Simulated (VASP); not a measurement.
# Bands of BiTeBr along high-symmetry lines

BiTeBr in the trigonal space group P3m1, with a = 4.310 Å and c = 6.808 Å. These bands were computed with LDA in VASP (a plane-wave cutoff of 350 eV and 8 × 8 × 4 k-points). Dots are the computed points. Zero is the top of the valence band.

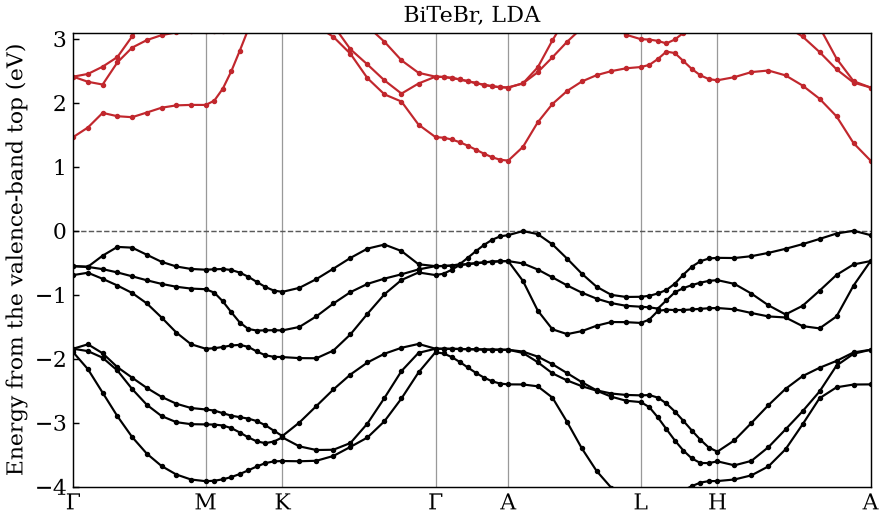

**Where on the path does the valence band peak?** Between A and H (about 11 % of the way from A). Another maximum, between A and L (about 11 % of the way from A), lies only 5 meV lower.

**Where is the bottom of the conduction band?** At A.

**Is the gap on this path direct, and how large is it?** Indirect, 1.10 eV; the smallest vertical gap is 1.16 eV.

Gaps from LDA tend to fall short of measured ones, often by a third or more. No spin–orbit coupling is included, which for Bi and Te changes the bands noticeably.

Measured cost: 31 s on 4 MPI ranks of Intel Xeon Platinum 8375C at 2.90GHz (Ice Lake), shared host (VASP, SCF and bands, LDA, BiTeBr, 3 atoms, k-mesh 8×8×4, cutoff 350 eV).
